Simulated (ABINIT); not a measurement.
# Excitons of MgS (Niningerite): kernels and approximations, part 2 of 3

Aim: the absorption spectrum of MgS (Niningerite) with electron-hole interaction, and what each part of the kernel does.

ABINIT 10.8.3.22 (patched build); LDA and many-body steps on it, plane waves. Known limits of the many-body steps: not at the basis limit; coarse k mesh; bindings not settled in the k mesh.

So far. Step 5 (Excitons): The lowest state lies at 4.739 eV, 0.471 eV under the direct gap. Step 6 (Triplet (no exchange term)): The lowest triplet lies at 4.709 eV; without spin-orbit coupling triplets are dark, so no spectrum is read.

## Step 7: Beyond Tamm-Dancoff

Level of this step: Bethe-Salpeter equation on LDA with a scissors shift, plane waves, norm-conserving pseudopotentials (ABINIT).

run.abi

```
acell 3*1.0 Angstrom
rprim 
  0.000000000000 2.601650000000 2.601650000000
  2.601650000000 0.000000000000 2.601650000000
  2.601650000000 2.601650000000 0.000000000000
ntypat 2
znucl 12 16
natom 2
typat 1 2
xred 
  0.000000000000 0.000000000000 0.000000000000
  0.500000000000 0.500000000000 0.500000000000
pp_dirpath "pseudos"
pseudos "Mg.upf, S.upf"
ecut 38
ngkpt 4 4 4
nshiftk 1
shiftk 0 0 0
kptopt 1
chksymbreak 0
istwfk *1
occopt 1
irdwfk 1
optdriver 99
bs_calctype 1
mbpt_sciss 1.733 eV
bs_loband 6
nband 10
bs_exchange_term 1
bs_coulomb_term 11
bs_coupling 1
bs_algorithm 1
bs_freq_mesh 0 9 0.05 eV
zcut 0.15 eV
ecuteps 4
ecutwfn 19
inclvkb 2
irdscr 1
indata_prefix "in"
outdata_prefix "out"
tmpdata_prefix "tmp"
```

On the command line:

```console
$ abinit run.abi > log
```

Numbers of over 12 decimals in the logs are rounded to 6 here.

Log:

```text
.Version 10.8.3.22 of ABINIT. v10.8.2 released Aug 2026.

 Symmetries : space group Fm -3 m (#225); Bravais cF (face-center cubic)
[... echo of the input left out ...]
== DATASET  1 ==================================================================
-   mpi_nproc: 1, omp_nthreads: -1 (-1 if OMP is not activated)

--- !DatasetInfo
iteration_state: {dtset: 1, }
dimensions: {natom: 2, nkpt: 8, mband: 10, nsppol: 1, nspinor: 1, nspden: 1, mpw: 960, }
cutoff_energies: {ecut:  19.0, pawecutdg:  -1.0, }
electrons: {nelect:   1.60000000E+01, charge:   0.00000000E+00, occopt:   1.00000000E+00, tsmear:   1.00000000E-02, }

 Exciton: Calculation of dielectric properties by solving the Bethe-Salpeter equation
 in frequency domain and reciprocal space on a transitions basis set.
 Based on a program developed by L. Reining, V. Olevano, F. Sottile,
 S. Albrecht, and G. Onida. Incorporated in ABINIT by M. Giantomassi.

.Using double precision arithmetic ; gwpc =  8

[... cell and pseudopotentials left out ...]
--------------------------------------------------------------------------------

 ==== K-mesh for the wavefunctions ====
 Number of points in the irreducible wedge :     8
[... list of points left out ...]
 Together with 48 symmetry operations and time-reversal symmetry
 yields    64 points in the full Brillouin Zone.

 ==== Q-mesh for the screening function ====
 Number of points in the irreducible wedge :     8
[... list of points left out ...]
 Together with 48 symmetry operations and time-reversal symmetry
 yields    64 points in the full Brillouin Zone.

 vcoul_init : cutoff-mode = AUXILIARY_FUNCTION
 q-points for optical limit:   1
     1)      0.000010    0.000020    0.000030
 setmesh: FFT mesh size selected  =    20x   20x   20
[...]
q = (  0.903519  0.000000  0.000000) [r.l.u.]
 q = (  0.000000  0.903519  0.000000) [r.l.u.]
 q = (  0.000000  0.000000  0.903519) [r.l.u.]
 q = ( -0.000000  0.782470  0.782470) [r.l.u.]
 q = (  0.782470  0.000000  0.782470) [r.l.u.]
 q = (  0.782470  0.782470  0.000000) [r.l.u.]
 Number of electrons calculated from density =   15.9562; Expected =   16.0000
 average of density, n =  0.067136
 r_s =    1.5263
 omega_plasma =   24.9939 [eV]

. Writing resonant excitonic Hamiltonian on file out_BSR; file size=   0.00 [Gb].
. Writing coupling excitonic Hamiltonian on file out_BSC; file size=   0.00 [Gb].
. Direct diagonalization of the full excitonic Hamiltonian, Matrix size= 768
. Using LAPACK sequential version to solve FHv = ev with H positive definite.
 First excitonic eigenvalue:    4.74 [eV].
 Last  excitonic eigenvalue:   12.94 [eV].

 GW  direct gap       5.21  0.00 [eV]
 EXC direct gap       4.74  0.00 [eV]
 EXC binding energy   0.47  0.00 [eV]

 Excitonic eigenvalues up to the GW energy gap [eV]
385 (  4.74  0.00)
386 (  4.74  0.00)
387 (  4.74  0.00)

 Macroscopic dielectric function:
 omega [eV] <KS_RPA_nlf>  <GW_RPA_nlf>  <BSE>
   0.0000   6.6073   0.0000   5.2591   0.0000   5.5774   0.0000
   0.0500   6.6078   0.0030   5.2593   0.0012   5.5777   0.0018
   0.1000   6.6093   0.0060   5.2599   0.0025   5.5786   0.0035
[...]
0.4000   6.6395   0.0244   5.2724   0.0100   5.5962   0.0142
   0.4500   6.6482   0.0276   5.2759   0.0113   5.6012   0.0160

 Writing KS-RPA macroscopic dielectric function without local fields to file: out_RPA_NLF_MDF
 Writing GW-RPA macroscopic dielectric function without local fields to file: out_GW_NLF_MDF
 Writing EXC Macroscopic dielectric function to file: out_EXC_MDF

== END DATASET(S) ==============================================================
================================================================================

 -outvars: echo values of variables after computation  --------
           etotal      0.0000000000E+00
            nband          10
             nkpt           8
          spgroup         225
 [... the other variables as echoed above ...]

 Calculation completed.
```

This step gave:

| Item | Value |
| --- | --- |
| direct gap of the transition levels | 5.209 eV |
| transitions in the window | 384 |
| lowest state | 4.74 eV |
| binding of the lowest state below the direct gap | 0.4693 eV |
| Coulomb term of one mesh cell | 0.4788 eV |

The binding is 0.98 times the screened Coulomb term of one mesh cell (0.48 eV), so it is not shown settled.

The lowest state lies at 4.740 eV, 0.469 eV under the direct gap.

## Step 8: RPA with local fields (no direct term)

run.abi, as its differences from that of step 7:

```diff
@@ -27,8 +27,8 @@
 bs_loband 6
-nband 10
+nband 11
 bs_exchange_term 1
-bs_coulomb_term 11
-bs_coupling 1
-bs_algorithm 1
-bs_freq_mesh 0 9 0.05 eV
+bs_coulomb_term 0
+bs_coupling 0
+bs_algorithm 2
+bs_freq_mesh 0 11 0.1 eV
 zcut 0.15 eV
@@ -38,2 +38,4 @@
 irdscr 1
+bs_haydock_niter 300
+bs_haydock_tol -0.02 0
 indata_prefix "in"
```

On the command line:

```console
$ abinit run.abi > log
```

Log:

```text
.Version 10.8.3.22 of ABINIT. v10.8.2 released Aug 2026.

 Symmetries : space group Fm -3 m (#225); Bravais cF (face-center cubic)
[... echo of the input left out ...]
== DATASET  1 ==================================================================
-   mpi_nproc: 1, omp_nthreads: -1 (-1 if OMP is not activated)

--- !DatasetInfo
iteration_state: {dtset: 1, }
dimensions: {natom: 2, nkpt: 8, mband: 11, nsppol: 1, nspinor: 1, nspden: 1, mpw: 960, }
cutoff_energies: {ecut:  19.0, pawecutdg:  -1.0, }
[...]
0.1000   7.0189   0.0062   5.6005   0.0026   5.3324   0.0023
   0.2000   7.0250   0.0124   5.6031   0.0052   5.3346   0.0046
[...]
0.8000   7.1522   0.0524   5.6554   0.0212   5.3807   0.0187
   0.9000   7.1894   0.0599   5.6705   0.0241   5.3940   0.0212

== END DATASET(S) ==============================================================
================================================================================

 -outvars: echo values of variables after computation  --------
           etotal      0.0000000000E+00
            nband          11
             nkpt           8
          spgroup         225
 [... the other variables as echoed above ...]

 Calculation completed.
```

This step gave:

```
direct gap of the transition levels : 5.209 eV
transitions in the window           : 576
```

## Step 9: Model screening

run.abi, as its differences from that of step 8:

```diff
@@ -29,3 +29,3 @@
 bs_exchange_term 1
-bs_coulomb_term 0
+bs_coulomb_term 21
 bs_coupling 0
@@ -37,3 +37,4 @@
 inclvkb 2
-irdscr 1
+mdf_epsinf 6.51
+irdden 1
 bs_haydock_niter 300
```

On the command line:

```console
$ abinit run.abi > log
```

Log:

```text
.Version 10.8.3.22 of ABINIT. v10.8.2 released Aug 2026.

 Symmetries : space group Fm -3 m (#225); Bravais cF (face-center cubic)
[... echo of the input left out ...]
== DATASET  1 ==================================================================
-   mpi_nproc: 1, omp_nthreads: -1 (-1 if OMP is not activated)

--- !DatasetInfo
iteration_state: {dtset: 1, }
dimensions: {natom: 2, nkpt: 8, mband: 11, nsppol: 1, nspinor: 1, nspden: 1, mpw: 960, }
cutoff_energies: {ecut:  19.0, pawecutdg:  -1.0, }
[...]
0.1000   7.0189   0.0062   5.6005   0.0026   5.9999   0.0035
   0.2000   7.0250   0.0124   5.6031   0.0052   6.0034   0.0070
[...]
0.8000   7.1522   0.0524   5.6554   0.0212   6.0745   0.0290
   0.9000   7.1894   0.0599   5.6705   0.0241   6.0951   0.0329

== END DATASET(S) ==============================================================
================================================================================

 -outvars: echo values of variables after computation  --------
           etotal      0.0000000000E+00
            nband          11
             nkpt           8
          spgroup         225
 [... the other variables as echoed above ...]

 Calculation completed.
```

This step gave:

```yaml
direct_gap_of_the_transition_levels: 5.209 eV
transitions_in_the_window: 576
coulomb_term_of_one_mesh_cell: 0.4788 eV
```

## Step 10: Empty states on the mesh, 6×6×6 mesh, 22 bands

This step: DFT, LDA, plane waves, norm-conserving pseudopotentials.

run.abi

```
acell 3*1.0 Angstrom
rprim 
  0.000000000000 2.601650000000 2.601650000000
  2.601650000000 0.000000000000 2.601650000000
  2.601650000000 2.601650000000 0.000000000000
ntypat 2
znucl 12 16
natom 2
typat 1 2
xred 
  0.000000000000 0.000000000000 0.000000000000
  0.500000000000 0.500000000000 0.500000000000
pp_dirpath "pseudos"
pseudos "Mg.upf, S.upf"
ecut 38
ngkpt 6 6 6
nshiftk 1
shiftk 0.11 0.21 0.31
kptopt 3
chksymbreak 0
iscf -2
irdden 1
istwfk *1
nband 22
nbdbuf 4
tolwfr 1e-09
nstep 60
prtvol 0
indata_prefix "in"
outdata_prefix "out"
tmpdata_prefix "tmp"
```

On the command line:

```console
$ abinit run.abi > log
```

Log:

```text
.Version 10.8.3.22 of ABINIT. v10.8.2 released Aug 2026.

 Symmetries : space group Fm -3 m (#225); Bravais cF (face-center cubic)
[... echo of the input left out ...]
== DATASET  1 ==================================================================
-   mpi_nproc: 1, omp_nthreads: -1 (-1 if OMP is not activated)

--- !DatasetInfo
iteration_state: {dtset: 1, }
dimensions: {natom: 2, nkpt: 216, mband: 22, nsppol: 1, nspinor: 1, nspden: 1, mpw: 2698, }
cutoff_energies: {ecut:  38.0, pawecutdg:  -1.0, }
[...]
-2.57042   -1.37272   -1.37271   -1.37271   -0.31261    0.14595    0.15027    0.15110
   0.28474    0.43578    0.44106    0.44182    0.51804    0.52644    0.61261    0.62846
   0.62884    0.63771    0.92141    1.08405    1.08616    1.09219
 prteigrs : prtvol=0 or 1, do not print more k-points.

== END DATASET(S) ==============================================================
================================================================================

 -outvars: echo values of variables after computation  --------
            nband          22
             nkpt         216
          spgroup         225
 [... the other variables as echoed above ...]

 Calculation completed.
```

This step gave:

```
gap                                                           : 2.644 eV
k of the valence top                                          : 0.0183, 0.035, 0.0517
k of the conduction bottom                                    : 0.0183, -0.465, -0.4483
least direct gap                                              : 3.637 eV
k points computed                                             : 216
lowest point of the top converged band, above the valence top : 13.24 eV
```

On this mesh the gap is 2.644 eV.

## Step 11: Denser, shifted k mesh (6×6×6)

This step: Bethe-Salpeter equation on LDA with a scissors shift, plane waves, norm-conserving pseudopotentials.

run.abi, as its differences from that of step 10:

```diff
@@ -20,10 +20,23 @@
 chksymbreak 0
-iscf -2
+istwfk *1
+occopt 1
+irdwfk 1
+optdriver 99
+bs_calctype 1
+mbpt_sciss 1.733 eV
+bs_loband 6
+nband 11
+bs_exchange_term 1
+bs_coulomb_term 21
+bs_coupling 0
+bs_algorithm 2
+bs_freq_mesh 0 11 0.1 eV
+zcut 0.15 eV
+ecuteps 3
+ecutwfn 19
+inclvkb 2
+mdf_epsinf 6.51
 irdden 1
-istwfk *1
-nband 22
-nbdbuf 4
-tolwfr 1e-09
-nstep 60
-prtvol 0
+bs_haydock_niter 300
+bs_haydock_tol -0.02 0
 indata_prefix "in"
```

On the command line:

```console
$ abinit run.abi > log
```

Log:

```text
.Version 10.8.3.22 of ABINIT. v10.8.2 released Aug 2026.

 Symmetries : space group Fm -3 m (#225); Bravais cF (face-center cubic)
[... echo of the input left out ...]
== DATASET  1 ==================================================================
-   mpi_nproc: 1, omp_nthreads: -1 (-1 if OMP is not activated)

--- !DatasetInfo
iteration_state: {dtset: 1, }
dimensions: {natom: 2, nkpt: 216, mband: 11, nsppol: 1, nspinor: 1, nspden: 1, mpw: 950, }
cutoff_energies: {ecut:  19.0, pawecutdg:  -1.0, }
[...]
0.1000   5.8330   0.0041   4.7716   0.0018   5.1074   0.0025
   0.2000   5.8371   0.0082   4.7734   0.0037   5.1099   0.0050
[...]
0.8000   5.9202   0.0340   4.8106   0.0151   5.1601   0.0204
   0.9000   5.9444   0.0387   4.8213   0.0170   5.1745   0.0231

== END DATASET(S) ==============================================================
================================================================================

 -outvars: echo values of variables after computation  --------
           etotal      0.0000000000E+00
            nband          11
             nkpt         216
          spgroup         225
 [... the other variables as echoed above ...]

 Calculation completed.
```

This step gave:

* direct gap of the transition levels: 5.370 eV
* transitions in the window: 1944
* Coulomb term of one mesh cell: 0.3192 eV

The ε₂ has structure finer than the step of the table below, so its rows give means over 0.5 eV, whole bins alone (the curve runs from 0 to 10.9 eV). Peaks (eV: height): BSE 6.30: 20.1, 7.20: 12.8, 9.10: 6.96; no electron-hole interaction 6.90: 14.1, 7.70: 17.7, 9.30: 10.3; Kohn-Sham, no shift 5.10: 14.0, 6.00: 17.4, 7.60: 10.2.

Mean over the three Cartesian directions of q; broadening 0.15 eV; transition window only. Limits: finite bands, cutoff and mesh; exciton not shown settled in the k mesh. Table of ε₂ by photon energy; means over each step:

```tsv
photon energy (eV)	BSE	no electron-hole interaction	Kohn-Sham, no shift
0.5	0.0125	0.00928	0.0207
1.0	0.0259	0.0191	0.0437
1.5	0.0413	0.0300	0.0718
2.0	0.0601	0.0428	0.110
2.5	0.0849	0.0586	0.170
3.0	0.120	0.0795	0.298
3.5	0.175	0.109	0.942
4.0	0.277	0.154	1.39
4.5	0.555	0.236	3.94
5.0	2.06	0.518	11.0
5.5	3.42	1.26	10.9
6.0	11.8	2.42	15.5
6.5	15.9	7.11	8.97
7.0	11.0	11.8	7.40
7.5	8.99	13.9	9.85
8.0	4.79	12.4	8.38
8.5	4.94	7.21	5.81
9.0	6.67	8.79	3.43
9.5	6.15	9.55	2.19
10.0	5.53	6.87	1.42
10.5	3.59	4.56	0.968
```

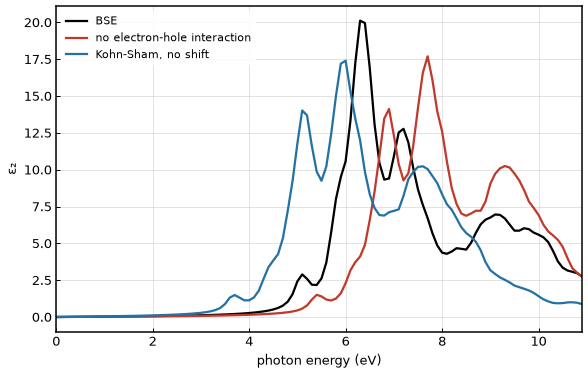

ε₂ against photon energy.

## Step 12: Empty states on the mesh, 8×8×8 mesh, 22 bands

This step: DFT, LDA, plane waves, norm-conserving pseudopotentials.

run.abi

```
acell 3*1.0 Angstrom
rprim 
  0.000000000000 2.601650000000 2.601650000000
  2.601650000000 0.000000000000 2.601650000000
  2.601650000000 2.601650000000 0.000000000000
ntypat 2
znucl 12 16
natom 2
typat 1 2
xred 
  0.000000000000 0.000000000000 0.000000000000
  0.500000000000 0.500000000000 0.500000000000
pp_dirpath "pseudos"
pseudos "Mg.upf, S.upf"
ecut 38
ngkpt 8 8 8
nshiftk 1
shiftk 0.11 0.21 0.31
kptopt 3
chksymbreak 0
iscf -2
irdden 1
istwfk *1
nband 22
nbdbuf 4
tolwfr 1e-09
nstep 60
prtvol 0
indata_prefix "in"
outdata_prefix "out"
tmpdata_prefix "tmp"
```

On the command line:

```console
$ abinit run.abi > log
```

Log:

```text
.Version 10.8.3.22 of ABINIT. v10.8.2 released Aug 2026.

 Symmetries : space group Fm -3 m (#225); Bravais cF (face-center cubic)
[... echo of the input left out ...]
== DATASET  1 ==================================================================
-   mpi_nproc: 1, omp_nthreads: -1 (-1 if OMP is not activated)

--- !DatasetInfo
iteration_state: {dtset: 1, }
dimensions: {natom: 2, nkpt: 512, mband: 22, nsppol: 1, nspinor: 1, nspden: 1, mpw: 2697, }
cutoff_energies: {ecut:  38.0, pawecutdg:  -1.0, }
[...]
-2.57042   -1.37271   -1.37271   -1.37271   -0.31292    0.14833    0.15083    0.15130
   0.28243    0.43732    0.44033    0.44077    0.52188    0.52682    0.60984    0.62769
   0.62789    0.63315    0.91975    1.08820    1.08938    1.09284
 prteigrs : prtvol=0 or 1, do not print more k-points.

== END DATASET(S) ==============================================================
================================================================================

 -outvars: echo values of variables after computation  --------
            nband          22
             nkpt         512
          spgroup         225
 [... the other variables as echoed above ...]

 Calculation completed.
```

This step gave:

```yaml
gap: 2.607 eV
k_of_the_valence_top: 0.0138, 0.0263, 0.0388
k_of_the_conduction_bottom: 0.0138, -0.4737, -0.4612
least_direct_gap: 3.568 eV
k_points_computed: 512
lowest_point_of_the_top_converged_band_above_the_valence_top: 13.11 eV
```

On this mesh the gap is 2.607 eV.

## Step 13: Denser, shifted k mesh (8×8×8)

This step: Bethe-Salpeter equation on LDA with a scissors shift, plane waves, norm-conserving pseudopotentials.

run.abi, as its differences from that of step 12:

```diff
@@ -20,10 +20,23 @@
 chksymbreak 0
-iscf -2
+istwfk *1
+occopt 1
+irdwfk 1
+optdriver 99
+bs_calctype 1
+mbpt_sciss 1.733 eV
+bs_loband 6
+nband 11
+bs_exchange_term 1
+bs_coulomb_term 21
+bs_coupling 0
+bs_algorithm 2
+bs_freq_mesh 0 11 0.1 eV
+zcut 0.15 eV
+ecuteps 3
+ecutwfn 19
+inclvkb 2
+mdf_epsinf 6.51
 irdden 1
-istwfk *1
-nband 22
-nbdbuf 4
-tolwfr 1e-09
-nstep 60
-prtvol 0
+bs_haydock_niter 300
+bs_haydock_tol -0.02 0
 indata_prefix "in"
```

On the command line:

```console
$ abinit run.abi > log
```

Log:

```text
.Version 10.8.3.22 of ABINIT. v10.8.2 released Aug 2026.

 Symmetries : space group Fm -3 m (#225); Bravais cF (face-center cubic)
[... echo of the input left out ...]
== DATASET  1 ==================================================================
-   mpi_nproc: 1, omp_nthreads: -1 (-1 if OMP is not activated)

--- !DatasetInfo
iteration_state: {dtset: 1, }
dimensions: {natom: 2, nkpt: 512, mband: 11, nsppol: 1, nspinor: 1, nspden: 1, mpw: 954, }
cutoff_energies: {ecut:  19.0, pawecutdg:  -1.0, }
[...]
0.1000   5.7494   0.0039   4.7151   0.0018   5.0373   0.0024
   0.2000   5.7533   0.0078   4.7169   0.0036   5.0397   0.0048
[...]
0.8000   5.8329   0.0325   4.7529   0.0146   5.0879   0.0196
   0.9000   5.8560   0.0370   4.7632   0.0165   5.1017   0.0222

== END DATASET(S) ==============================================================
================================================================================

 -outvars: echo values of variables after computation  --------
           etotal      0.0000000000E+00
            nband          11
             nkpt         512
          spgroup         225
 [... the other variables as echoed above ...]

 Calculation completed.
```

Numbers from this step:

```
direct gap of the transition levels : 5.301 eV
transitions in the window           : 4608
Coulomb term of one mesh cell       : 0.2394 eV
```

The ε₂ has structure finer than the step of the table below, so its rows give means over 0.5 eV, whole bins alone (the curve runs from 0 to 10.9 eV). Peaks (eV: height): BSE 6.40: 17.0, 8.90: 7.22; no electron-hole interaction 7.60: 16.0, 9.10: 11.3; Kohn-Sham, no shift 5.80: 15.9, 7.40: 11.3.

Mean over the three Cartesian directions of q; broadening 0.15 eV; transition window only. Limits: finite bands, cutoff and mesh; exciton not shown settled in the k mesh. The ε₂ by photon energy; means over each step:

```tsv
photon energy (eV)	BSE	no electron-hole interaction	Kohn-Sham, no shift
0.5	0.0120	0.00900	0.0199
1.0	0.0249	0.0185	0.0419
1.5	0.0397	0.0290	0.0685
2.0	0.0576	0.0414	0.104
2.5	0.0810	0.0566	0.160
3.0	0.114	0.0764	0.272
3.5	0.164	0.104	0.710
4.0	0.253	0.146	1.35
4.5	0.470	0.220	3.95
5.0	1.48	0.459	8.36
5.5	3.52	0.940	12.8
6.0	10.3	2.49	14.3
6.5	15.2	6.21	9.40
7.0	13.0	10.4	9.34
7.5	7.91	15.1	10.5
8.0	5.58	11.4	7.72
8.5	5.90	8.72	4.85
9.0	6.82	10.5	2.87
9.5	5.95	9.19	2.31
10.0	4.62	6.07	1.66
10.5	3.31	3.66	1.26
```

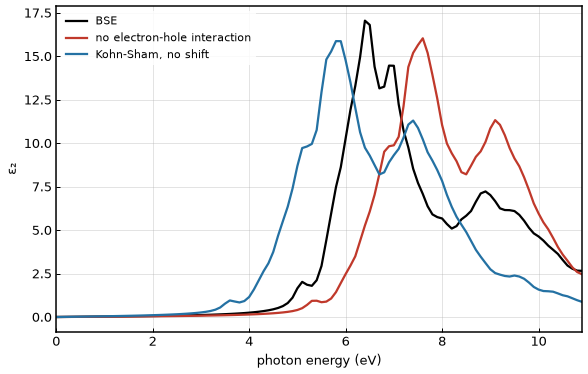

ε₂, plotted against photon energy.

[end of part 2 of 3]

[Paths, hosts, dates, memory and timing lines, banners, echoed tables and standing remarks are left out of the program output.]

[Logs are printed without paths, hosts, clocks, repeated set-up lines and the standing remarks that a program may print on its own settings, such as how far it seeks lower states.]

[Runs of the session that timed out or met a known fault of the program may be left out.]

[Hosts, paths, dates, database ids (printed as entryN), source tags and the programs' standing remarks are cut or masked in the printed files.]

[G0W0 gaps are taken among the corrected bands and points alone; a level outside them can change the order at an edge.]

[Where the unnamed code stands beside ABINIT at settings called matched, ABINIT's density can come from a denser mesh and the files from another edition; pairs whose starting gaps differed by over 0.03 eV were left out, so agreement reads better than it is.]
